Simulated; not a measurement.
## Single-point calculation of C$_{5}$H$_{4}$FN

The run: single-point calculation of C$_{5}$H$_{4}$FN, SMILES Fc1cccnc1. Method and program: RKS PBE0-D4/def2-TZVPP.

The geometry comes from this level: PBE0-D4/def2-TZVP.

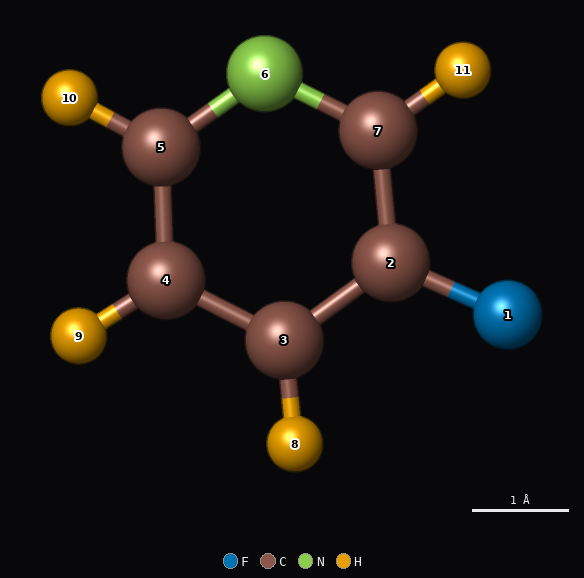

Fig. 1: The structure as given in the input (ball-and-stick view, seen on its broad side; atoms are numbered from 1 in the order of the input). Bond lengths as drawn: C–C 1.38 to 1.39 Å, C–F 1.34 Å, C–H 1.08 to 1.09 Å and C–N 1.33 Å.

### Input
```yaml
crystal:
  periodic: [false, false, false]
  atoms:
    - {symbol: F, position_ang: [-0.548209, -2.501770, -0.214984]}
    - {symbol: C, position_ang: [-0.267153, -1.196811, -0.174567]}
    - {symbol: C, position_ang: [0.003851, -0.587959, 1.032043]}
    - {symbol: C, position_ang: [0.287648, 0.767487, 1.004741]}
    - {symbol: C, position_ang: [0.283997, 1.428553, -0.214782]}
    - {symbol: N, position_ang: [0.020913, 0.828615, -1.370152]}
    - {symbol: C, position_ang: [-0.251561, -0.468665, -1.351399]}
    - {symbol: H, position_ang: [-0.009525, -1.161908, 1.950560]}
    - {symbol: H, position_ang: [0.509050, 1.304645, 1.918982]}
    - {symbol: H, position_ang: [0.503094, 2.490806, -0.264103]}
    - {symbol: H, position_ang: [-0.466803, -0.959894, -2.295839]}
basis:
  gaussian: {orbitals: def2-TZVPP}
hamiltonian: {xc: pbe0, dispersion: d4}
output: {orbitals: {seedname: orbitals}}
```

Run on 4 threads of AMD EPYC, 23 GiB of memory available, shared host.

Run as:
```bash
dft run in.yaml --threads 4 --pin off --events-out ev --progress --plain --max-ram 10444MiB
```

### Log
```
Functional definition: PBE0
  name "PBE0"
  cite "Adamo & Barone, J. Chem. Phys. 110, 6158 (1999) doi:10.1063/1.478522"
  cite "Perdew, Burke & Ernzerhof, Phys. Rev. Lett. 77, 3865 (1996) doi:10.1103/PhysRevLett.77.3865"
  parent pbe
  parameter a = 0.25
  parameter kappa = 0.804
  parameter beta = 0.06672455060314922
  exchange = (1 - a)*pbe_x(kappa = kappa, mu = beta*pi^2/3) + a*exact_x
  correlation = pbe_c(beta = beta)
1447 factors; their error is unknown
mean field evaluation 1: about -9442.6001 eV, gradient 5.6e1 eV
mean field evaluation 2: about -9440.3832 eV, gradient 6.3e1 eV
mean field evaluation 4: about -9449.5847 eV, gradient 5.0e0 eV
mean field evaluation 8: about -9449.6503 eV, gradient 6.5e-1 eV
mean field evaluation 16: about -9449.6509 eV, gradient 1.6e-4 eV
mean field -9449.65087821 eV, -347.2682645707 hartree, gradient 1.4e-5 eV, S^2 0.000000; 0 other end points of the search recorded, 0 dependent functions left out
reference -9449.65090578 eV, -347.2682655840 hartree; 25, 25 occupied and 248, 248 virtual orbitals, 1447 factors
Total energy: -9449.88199644 eV, -347.2767580089 hartree
```

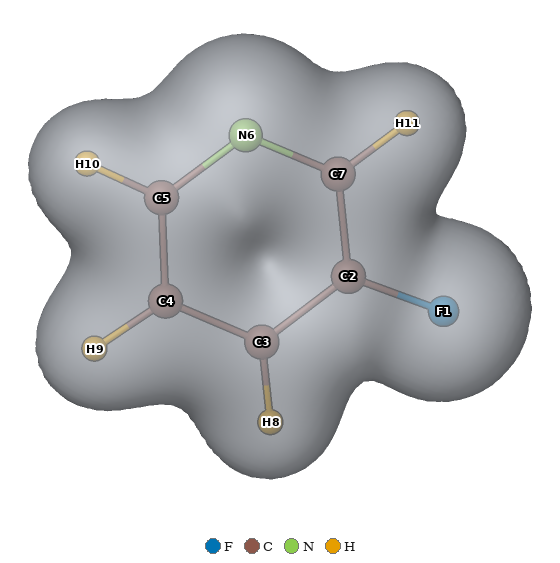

Fig. 2: Isosurface of the electron density at 0.1 e/Å³ (grey), seen at a tilt. At this value the surface is in one piece. On the grid the lowest density along these lines, outside the cores, is 2.4 e/Å³ (C–N, 1.33 Å), 1.8 e/Å³ (C–F, 1.34 Å), 2.2 e/Å³ (C–C, 1.38 Å) and 2 e/Å³ (C–H, 1.08 Å).

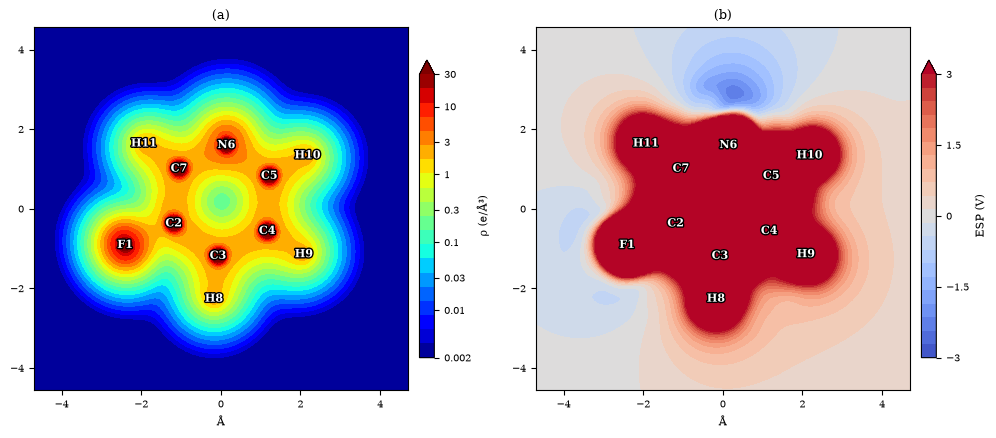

Fig. 3: (a) electron density; (b) electrostatic potential on the molecular plane. C–N (1.33 Å): ρ is about 2.5 e/Å³ halfway. C–F (1.34 Å): ρ at the midpoint is about 2.3 e/Å³.

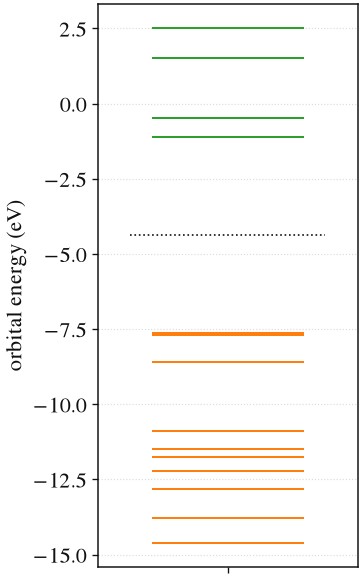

Fig. 4: Orbital energies near the frontier; the dotted line parts filled from empty levels, and levels within 0.02 eV of each other stand side by side. Highest filled −7.62 eV, lowest empty −1.11 eV, 6.51 eV apart.

### Results in brief

| quantity | value |
| --- | --- |
| outcome | converged |
| total energy | −9449.8820 eV |
| mean-field energy | −9449.6509 eV |
| dispersion energy | −0.2311 eV |
| SCF solution under orbital rotations | stable |
| HOMO | −7.62 eV |
| LUMO | −1.11 eV |
| wall time | 2.8 s (CPU time 10 s) |
| peak memory | 0.7 GiB |
